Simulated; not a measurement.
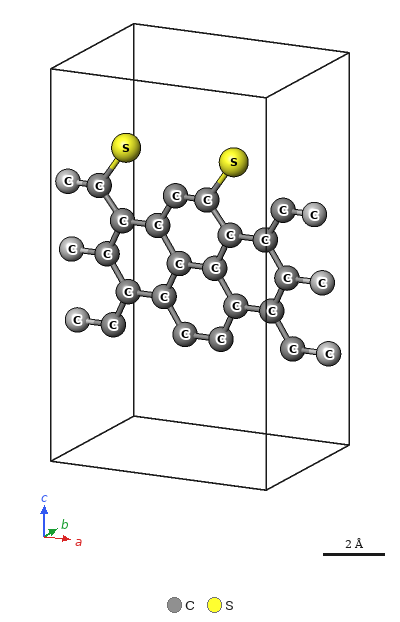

*The input geometry (ball-and-stick view of the 2 repeat of the cell, with the vacuum cut short, seen slightly off an axis; neighbours outside the cell are drawn fainter). An atom can appear more than once, as a periodic image.*

Near neighbours in the periodic cell (some may lie outside the picture): C has 2 C at 1.24 to 1.42 Å; C has 3 C at 1.39 to 1.44 Å; C has 2 C at 1.24 to 1.39 Å and 1 S at 1.75 Å; S has 1 C at 1.75 Å.

# Run report: C₁₀S, geometry relaxation (part 1 of 2)

The run: geometry relaxation of C₁₀S (slab, 11 atoms in the cell). Method and program: DFT PBE, scalar-relativistic, plane waves, PAW, PAW set soft_1, no spin polarisation.

The structure derives from a Materials Project entry. The input holds or restrains some coordinates. Forces given for the steps count only the free coordinates.

## Input file
```yaml
crystal:
  lattice:
    - [4.2718357705, 0.0, 0.0]
    - [-2.1359178852, 8.6110540228, 0.0]
    - [0.0, 0.0, 20.2788015587]
  atoms:
    - { symbol: C, position: [0.1564123854, 0.9794914374, 0.1972503152] }
    - { symbol: C, position: [0.823079052, 0.9794914374, 0.1972503152] }
    - { symbol: C, position: [0.6461581041, 0.9589828748, 0.2574344417] }
    - { symbol: C, position: [0.3128247708, 0.9589828748, 0.2574344417] }
    - { symbol: C, position: [0.1338042381, 0.9383827998, 0.3175270229] }
    - { symbol: C, position: [0.804577907, 0.9383826011, 0.3175270277] }
    - { symbol: C, position: [0.6222260717, 0.917668626, 0.3778997877] }
    - { symbol: C, position: [0.2954419668, 0.9176686383, 0.3778996956] }
    - { symbol: C, position: [0.0947392598, 0.8987954532, 0.432904798] }
    - { symbol: C, position: [0.8040521936, 0.8987947219, 0.4329053437] }
    - { symbol: S, position: [0.3447392598, 0.8987954532, 0.5013296796] }
basis:
  ecutwfc: 420
kpoints:
  mp_grid: { grid: [7, 3, 1] }
hamiltonian:
  xc: pbe
  pseudopotentials: { kind: paw, paw: { folder: soft_1 } }
scf:
  occupations: { method: gaussian, width: 0.1 }
output:
  forces: true
  eigenvalues: true
  write_density: true
  write_potential: true
  elf: true
  volumetric_format: npy
relax:
  adjacent_minimum: "off"
  f_tol: 0.025
  max_steps: 16
  constraints: [{ sites: [0, 1, 2, 3, 4, 5, 6, 7, 8, 9] }, { sites: [10], fix: xy }]
efield:
  axis: 3
  dipole_correction: true
  ramp_width: 0.04
```

Command:
```bash
dft run input.yaml --threads 2 --pin off --max-ram 6144MiB --backend cpu --events-out ev --progress --plain --runs-dir out
```

## The program's output
```
Engine: dft, aarch64-unknown-linux-gnu
Pseudopotentials: kind: paw
Pseudopotential: C, paw, valence charge 4, recommended cutoff 420 eV (normal), [file]
Pseudopotential: S, paw, valence charge 6, recommended cutoff 420 eV (normal), [file]
Functional definition: PBE
  parameter kappa = 0.804
  parameter beta = 0.06672455060314922
  exchange = pbe_x(kappa = kappa, mu = beta*pi^2/3)
  correlation = pbe_c(beta = beta)
Crystal: 11 atoms, lattice volume = 745.956 Å³
Basis set: ecut = 420 eV, 14525 PW (Γ), exchange–correlation on 60×120×288 points (8 copies of the dense FFT grid, shifted against one another)
Bands: 34, of which v1, the nominal top of the filled ones, is band 23 counted from 1 (22 counted from 0)
Symmetry: 1 space group operations
Space group: P1 (ITA 1), of the structure as read, at distance tolerance 9.1e-5 Å
k-points: 11 of 21 (time reversal used)
Non-local potential: C, projectors of the file, l = 0: 2, l = 1: 2, l = 2: 1
Non-local potential: S, projectors of the file, l = 0: 2, l = 1: 2, l = 2: 1
PAW form: soft (Blöchl's): semilocal exchange-correlation on the pseudo side does not see the compensation charge
PAW one-centre angular grid: C, 110 points (default); XC on 64 Gauss nodes
PAW one-centre angular grid: S, 110 points (default); XC on 64 Gauss nodes
Initial density: superposition of atomic densities (neutral atoms: chi_scale 0, normalization atom)
Initial wavefunctions: pseudopotential atomic-orbital guess
Functional: x = pbe(κ = 0.804, μ = 0.2195149727645171), c = pbe(β = 0.06672455060314922)
SCF iter   1: F=—  HF=-3409.813516 eV  |F-HF|=—  |Δ(HF+E_count)|=         —  Δρ=4.98e-2  dr2=3.19e1  ethr=3.10e-3  p=-0.000 e·Å  D=-2.00e-7 V/Å  ΔV_dip=0.00 eV  dr2_dipole=2.98e0  V_vac-E_F(+/−)=7.80/7.80 eV  ⟨swp⟩=8.6  Hψ=2221  notcnv=0  defer=15
efield: sawtooth ramp at fractional position 0.8293 (placed from the atoms, in the widest stretch of the axis that holds none; the zero of the levels goes with the place), width 0.0400; the density the first Hamiltonian is built on has a dipole p = -0.000 e·Å; the dipole correction subtracts the counter field D = -2.00e-7 V/Å, which shifts the + side's vacuum level by +0.00 eV against the − side's; the planar-averaged density in the ramp window peaks in size at 2.8e-7 e/Å³
preconditioner: auto → LDOS  [metal: Δε(μ)=0.028 eV  Ē_g=12.476 eV  σ=0.100 eV  W_gap=0.16  n_scr=62 (ndim 8)  ℏωp=8.7 eV  f_vac=0.748  D(μ)=8.05/eV (n_scr^D=22)  β→1.0]
SCF iter   2: F=—  HF=-3403.549058 eV  |F-HF|=—  |Δ(HF+E_count)|=    6.26e0  Δρ=2.72e-2  dr2=4.90e0  ethr=3.10e-3  p=-0.092 e·Å  D=-2.23e-2 V/Å  ΔV_dip=0.45 eV  dr2_dipole=1.08e-1  V_vac-E_F(+/−)=6.22/5.77 eV  ⟨swp⟩=4.0  Hψ=1058  notcnv=0  defer=60
SCF iter   3: F=—  HF=-3404.194769 eV  |F-HF|=—  |Δ(HF+E_count)|=   6.46e-1  Δρ=2.20e-2  dr2=2.23e1  ethr=3.10e-3  p=0.564 e·Å  D=1.37e-1 V/Å  ΔV_dip=-2.78 eV  dr2_dipole=5.97e0  V_vac-E_F(+/−)=4.37/7.14 eV  ⟨swp⟩=4.7  Hψ=1061  notcnv=0  defer=51  recentre
SCF iter   4: F=—  HF=-3402.646796 eV  |F-HF|=—  |Δ(HF+E_count)|=    1.55e0  Δρ=5.05e-3  dr2=2.07e-1  ethr=3.10e-3  p=0.124 e·Å  D=3.00e-2 V/Å  ΔV_dip=-0.61 eV  dr2_dipole=5.67e-3  V_vac-E_F(+/−)=5.54/6.15 eV  ⟨swp⟩=3.1  Hψ=785  notcnv=0  defer=56
SCF iter   5: F=—  HF=-3402.688799 eV  |F-HF|=—  |Δ(HF+E_count)|=   4.20e-2  Δρ=3.07e-3  dr2=1.54e-1  ethr=4.50e-4  p=0.176 e·Å  D=4.28e-2 V/Å  ΔV_dip=-0.87 eV  dr2_dipole=1.30e-3  V_vac-E_F(+/−)=5.22/6.08 eV  ⟨swp⟩=3.4  Hψ=758  notcnv=0  defer=58
SCF iter   6: F=—  HF=-3402.667577 eV  |F-HF|=—  |Δ(HF+E_count)|=   2.12e-2  Δρ=7.98e-4  dr2=4.66e-3  ethr=3.34e-4  p=0.189 e·Å  D=4.58e-2 V/Å  ΔV_dip=-0.93 eV  dr2_dipole=4.82e-5  V_vac-E_F(+/−)=5.11/6.04 eV  ⟨swp⟩=2.3  Hψ=395  notcnv=0  defer=58
SCF iter   7: F=—  HF=-3402.671744 eV  |F-HF|=—  |Δ(HF+E_count)|=   4.17e-3  Δρ=3.09e-4  dr2=9.17e-4  ethr=1.01e-5  p=0.201 e·Å  D=4.87e-2 V/Å  ΔV_dip=-0.99 eV  dr2_dipole=1.44e-4  V_vac-E_F(+/−)=5.03/6.02 eV  ⟨swp⟩=2.0  Hψ=593  notcnv=0  defer=58
SCF iter   8: F=—  HF=-3402.671955 eV  |F-HF|=—  |Δ(HF+E_count)|=   2.12e-4  Δρ=1.71e-4  dr2=5.32e-4  ethr=1.99e-6  p=0.200 e·Å  D=4.86e-2 V/Å  ΔV_dip=-0.99 eV  dr2_dipole=1.47e-4  V_vac-E_F(+/−)=5.03/6.02 eV  ⟨swp⟩=2.5  Hψ=575  notcnv=0  defer=58
SCF iter   9: F=—  HF=-3402.671978 eV  |F-HF|=—  |Δ(HF+E_count)|=   2.22e-5  Δρ=1.08e-4  dr2=2.02e-4  ethr=1.16e-6  p=0.198 e·Å  D=4.81e-2 V/Å  ΔV_dip=-0.97 eV  dr2_dipole=5.18e-5  V_vac-E_F(+/−)=5.03/6.01 eV  ⟨swp⟩=1.0  Hψ=323  notcnv=0  defer=58
SCF iter  10: F=—  HF=-3402.671981 eV  |F-HF|=—  |Δ(HF+E_count)|=   3.70e-6  Δρ=4.96e-5  dr2=4.49e-5  ethr=4.40e-7  p=0.196 e·Å  D=4.75e-2 V/Å  ΔV_dip=-0.96 eV  dr2_dipole=9.74e-6  V_vac-E_F(+/−)=5.04/6.00 eV  ⟨swp⟩=2.5  Hψ=471  notcnv=0  defer=58
SCF iter  11: F=-3402.671979 eV  HF=-3402.671981 eV  |F-HF|=1.53e-6  |Δ(HF+E_count)|=   6.13e-7  Δρ=1.90e-5  dr2=4.40e-6  ethr=3.40e-8  p=0.195 e·Å  D=4.72e-2 V/Å  ΔV_dip=-0.96 eV  dr2_dipole=1.39e-7  V_vac-E_F(+/−)=5.05/6.00 eV  ⟨swp⟩=32.0  Hψ=5551  notcnv=0
SCF 1 converged in 11 iterations: F = -3402.671979 eV  dr2 = 4.40e-6
  greatest PAW one-centre occupation: 0.868 electrons in one spin orbital (limit 2), on the S atom at site 10 (counted from 0), in its partial waves of l = 0
relax step   1: F+E_penalty+E_count = -3402.67197911 eV  Δ(F+E_penalty+E_count) = +0.000e0 eV  max|allowed force component| = 8.295e-1 eV/Å  Δτ_max = 0.0000 Å  (11 SCF iters, dr2 threshold 1.56e-5 eV, accepted)
Initial density: handed on by an earlier stage of this run
Initial wavefunctions: those handed on with the density
iter 1 solved again at ethr=2.30e-6 eV; its pass at ethr=3.10e-3 eV (dr2=1.06e-3 eV) is discarded
SCF iter   1: F=—  HF=-3402.685105 eV  |F-HF|=—  |Δ(HF+E_count)|=         —  Δρ=4.64e-4  dr2=1.05e-3  ethr=2.30e-6  p=0.195 e·Å  D=4.72e-2 V/Å  ΔV_dip=-0.96 eV  dr2_dipole=5.56e-5  V_vac-E_F(+/−)=5.05/6.01 eV  ⟨swp⟩=3.9  Hψ=1457  notcnv=0  defer=58
efield: sawtooth ramp at fractional position 0.8293 (handed on by an earlier solve), width 0.0400; the density the first Hamiltonian is built on has a dipole p = 0.195 e·Å; the dipole correction subtracts the counter field D = 4.72e-2 V/Å, which shifts the + side's vacuum level by -0.96 eV against the − side's; the planar-averaged density in the ramp window peaks in size at 4.6e-7 e/Å³
preconditioner: auto → LDOS  [insulator: Δε(μ)=0.675 eV  Ē_g=12.190 eV  σ=0.100 eV  W_gap=0.52  n_scr=62 (ndim 8)  ℏωp=9.2 eV  f_vac=0.769  D(μ)=3.52/eV (n_scr^D=10)  ε∞_Penn≈1.6  β→1.0]
SCF iter   2: F=—  HF=-3402.685077 eV  |F-HF|=—  |Δ(HF+E_count)|=   2.77e-5  Δρ=2.40e-4  dr2=6.72e-4  ethr=2.29e-6  p=0.188 e·Å  D=4.55e-2 V/Å  ΔV_dip=-0.92 eV  dr2_dipole=5.08e-6  V_vac-E_F(+/−)=5.08/6.01 eV  ⟨swp⟩=2.5  Hψ=583  notcnv=0  defer=58
SCF iter   3: F=—  HF=-3402.684900 eV  |F-HF|=—  |Δ(HF+E_count)|=   1.77e-4  Δρ=8.74e-5  dr2=8.30e-5  ethr=1.46e-6  p=0.191 e·Å  D=4.64e-2 V/Å  ΔV_dip=-0.94 eV  dr2_dipole=2.80e-7  V_vac-E_F(+/−)=5.07/6.01 eV  ⟨swp⟩=2.5  Hψ=580  notcnv=0  defer=58
SCF iter   4: F=-3402.684881 eV  HF=-3402.684882 eV  |F-HF|=1.38e-6  |Δ(HF+E_count)|=   1.81e-5  Δρ=1.63e-5  dr2=2.51e-6  ethr=9.35e-8  p=0.191 e·Å  D=4.63e-2 V/Å  ΔV_dip=-0.94 eV  dr2_dipole=1.61e-7  V_vac-E_F(+/−)=5.07/6.01 eV  ⟨swp⟩=22.1  Hψ=4455  notcnv=0
SCF 2 converged in 4 iterations: F = -3402.684881 eV  dr2 = 2.51e-6
relax step   2: F+E_penalty+E_count = -3402.68488055 eV  Δ(F+E_penalty+E_count) = -1.290e-2 eV  max|allowed force component| = 3.953e-1 eV/Å  Δτ_max = 0.0212 Å  (4 SCF iters, dr2 threshold 4.30e-5 eV, accepted)
SCF iter   1: F=—  HF=-3402.689080 eV  |F-HF|=—  |Δ(HF+E_count)|=         —  Δρ=4.40e-4  dr2=9.98e-4  ethr=2.02e-5  p=0.191 e·Å  D=4.63e-2 V/Å  ΔV_dip=-0.94 eV  dr2_dipole=6.35e-5  V_vac-E_F(+/−)=5.07/6.01 eV  ⟨swp⟩=3.0  Hψ=995  notcnv=0  defer=54
efield: sawtooth ramp at fractional position 0.8293 (handed on by an earlier solve), width 0.0400; the density the first Hamiltonian is built on has a dipole p = 0.191 e·Å; the dipole correction subtracts the counter field D = 4.63e-2 V/Å, which shifts the + side's vacuum level by -0.94 eV against the − side's; the planar-averaged density in the ramp window peaks in size at 4.5e-7 e/Å³
preconditioner: auto → LDOS  [insulator: Δε(μ)=0.672 eV  Ē_g=12.176 eV  σ=0.100 eV  W_gap=0.51  n_scr=62 (ndim 8)  ℏωp=9.2 eV  f_vac=0.769  D(μ)=3.47/eV (n_scr^D=10)  ε∞_Penn≈1.6  β→1.0]
SCF iter   2: F=—  HF=-3402.689075 eV  |F-HF|=—  |Δ(HF+E_count)|=   5.08e-6  Δρ=2.45e-4  dr2=7.28e-4  ethr=2.17e-6  p=0.183 e·Å  D=4.45e-2 V/Å  ΔV_dip=-0.90 eV  dr2_dipole=5.73e-6  V_vac-E_F(+/−)=5.11/6.01 eV  ⟨swp⟩=2.0  Hψ=697  notcnv=0  defer=54
SCF iter   3: F=—  HF=-3402.688884 eV  |F-HF|=—  |Δ(HF+E_count)|=   1.91e-4  Δρ=8.60e-5  dr2=7.96e-5  ethr=1.58e-6  p=0.187 e·Å  D=4.54e-2 V/Å  ΔV_dip=-0.92 eV  dr2_dipole=4.21e-7  V_vac-E_F(+/−)=5.09/6.01 eV  ⟨swp⟩=2.5  Hψ=560  notcnv=0  defer=54
iter 4 did not close the SCF: its close was put off until two iterations running show no level that it waits for move by more than its bar (scf_convergence_deferred on its scf_iter line)
SCF iter   4: F=-3402.688865 eV  HF=-3402.688867 eV  |F-HF|=1.80e-6  |Δ(HF+E_count)|=   1.63e-5  Δρ=1.68e-5  dr2=2.81e-6  ethr=2.12e-8  p=0.187 e·Å  D=4.54e-2 V/Å  ΔV_dip=-0.92 eV  dr2_dipole=2.72e-7  V_vac-E_F(+/−)=5.09/6.01 eV  ⟨swp⟩=20.3  Hψ=4073  notcnv=0
SCF iter   5: F=-3402.688867 eV  HF=-3402.688867 eV  |F-HF|=1.67e-8  |Δ(HF+E_count)|=   3.37e-7  Δρ=4.25e-6  dr2=2.49e-7  ethr=6.11e-9  p=0.187 e·Å  D=4.53e-2 V/Å  ΔV_dip=-0.92 eV  dr2_dipole=3.95e-8  V_vac-E_F(+/−)=5.09/6.01 eV  ⟨swp⟩=14.2  Hψ=3274  notcnv=0
SCF 3 converged in 5 iterations: F = -3402.688867 eV  dr2 = 2.49e-7
relax step   3: F+E_penalty+E_count = -3402.68886691 eV  Δ(F+E_penalty+E_count) = -3.986e-3 eV  max|allowed force component| = 1.084e-2 eV/Å  Δτ_max = 0.0198 Å  (5 SCF iters, dr2 threshold 9.77e-6 eV, accepted)
iter 1 solved again at ethr=5.45e-10 eV; its pass at ethr=3.10e-3 eV (dr2=2.51e-7 eV) is discarded
SCF iter   1: F=—  HF=-3402.688863 eV  |F-HF|=—  |Δ(HF+E_count)|=         —  Δρ=4.24e-6  dr2=2.51e-7  ethr=5.45e-10  p=0.187 e·Å  D=4.53e-2 V/Å  ΔV_dip=-0.92 eV  dr2_dipole=4.06e-8  V_vac-E_F(+/−)=5.09/6.01 eV  ⟨swp⟩=1.0  Hψ=1012  notcnv=0
efield: sawtooth ramp at fractional position 0.8293 (handed on by an earlier solve), width 0.0400; the density the first Hamiltonian is built on has a dipole p = 0.187 e·Å; the dipole correction subtracts the counter field D = 4.53e-2 V/Å, which shifts the + side's vacuum level by -0.92 eV against the − side's; the planar-averaged density in the ramp window peaks in size at 4.4e-7 e/Å³
preconditioner: auto → LDOS  [insulator: Δε(μ)=0.670 eV  Ē_g=12.182 eV  σ=0.100 eV  W_gap=0.51  n_scr=62 (ndim 8)  ℏωp=9.2 eV  f_vac=0.768  D(μ)=3.45/eV (n_scr^D=10)  ε∞_Penn≈1.6  β→1.0]
SCF iter   2: F=—  HF=-3402.688867 eV  |F-HF|=—  |Δ(HF+E_count)|=   4.51e-6  Δρ=3.34e-6  dr2=1.63e-7  ethr=5.45e-10  p=0.187 e·Å  D=4.53e-2 V/Å  ΔV_dip=-0.92 eV  dr2_dipole=7.44e-9  V_vac-E_F(+/−)=5.09/6.01 eV  ⟨swp⟩=2.0  Hψ=527  notcnv=0
SCF iter   3: F=-3402.688867 eV  HF=-3402.688867 eV  |F-HF|=3.63e-8  |Δ(HF+E_count)|=   6.27e-9  Δρ=1.87e-6  dr2=5.05e-8  ethr=2.17e-10  p=0.187 e·Å  D=4.53e-2 V/Å  ΔV_dip=-0.92 eV  dr2_dipole=5.25e-9  V_vac-E_F(+/−)=5.09/6.01 eV  ⟨swp⟩=11.6  Hψ=2971  notcnv=0
SCF 4 converged in 3 iterations: F = -3402.688867 eV  dr2 = 5.05e-8
relax step   4: F+E_penalty+E_count = -3402.68886707 eV  Δ(F+E_penalty+E_count) = -1.612e-7 eV  max|allowed force component| = 1.086e-2 eV/Å  Δτ_max = 0.0000 Å  (3 SCF iters, accepted)
```

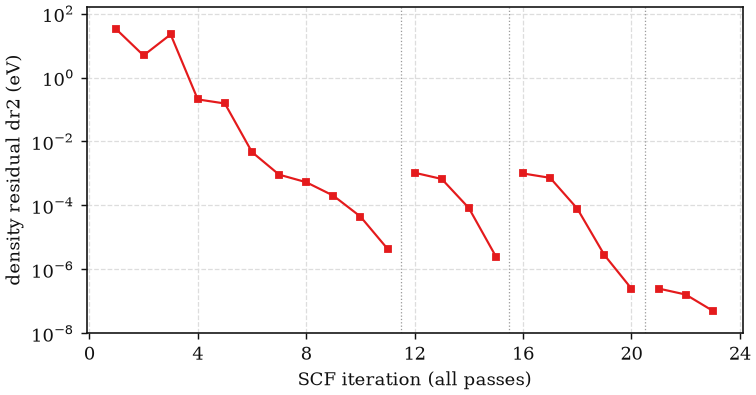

*Convergence of the self-consistent field: density residual dr2 against the SCF iteration. The dotted lines part the SCF passes of the relaxation: geometry steps, rejected trials and re-solves on a re-selected basis.*

The passes take 11, 4, 5 and 3 iterations.

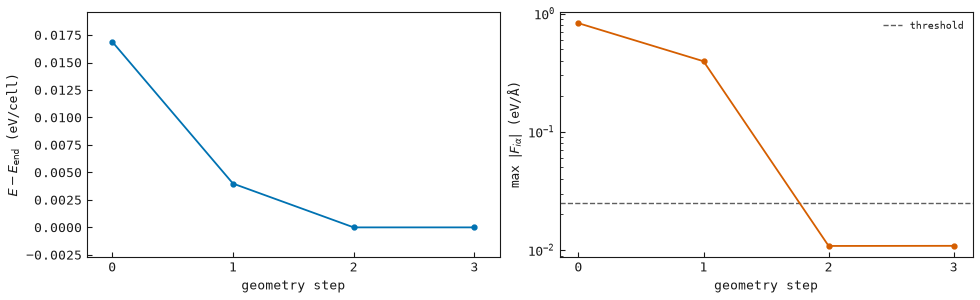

*Progress of the restrained relaxation, step by step (the first geometry is step 0 here and step 1 in the log).*

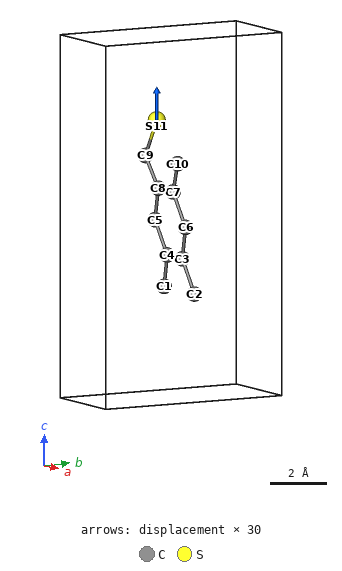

*The starting structure with the displacements as blue arrows, magnified 30 times (ball-and-stick view of the cell of the calculation, with the vacuum cut short, seen slightly off an axis).*

The atom that moves furthest is S11 (0.041 Å). C stays in place. The cell doesn't change. Among the contacts that change: C9–S11 1.751 → 1.784 Å. After 3 geometry steps the energy has fallen by 16.9 meV per cell of the calculation. Largest force component: 0.83 eV/Å at the start, 0.011 eV/Å at the end. (Atoms are counted from 1 in the order of the input.)

A run of the PBE relaxation behind this (11 atoms in its input) took 69 s on 2 threads of Arm Neoverse V1, with a peak memory of 0.88 GiB. The host was shared, so the time is rough. The program was a development build.
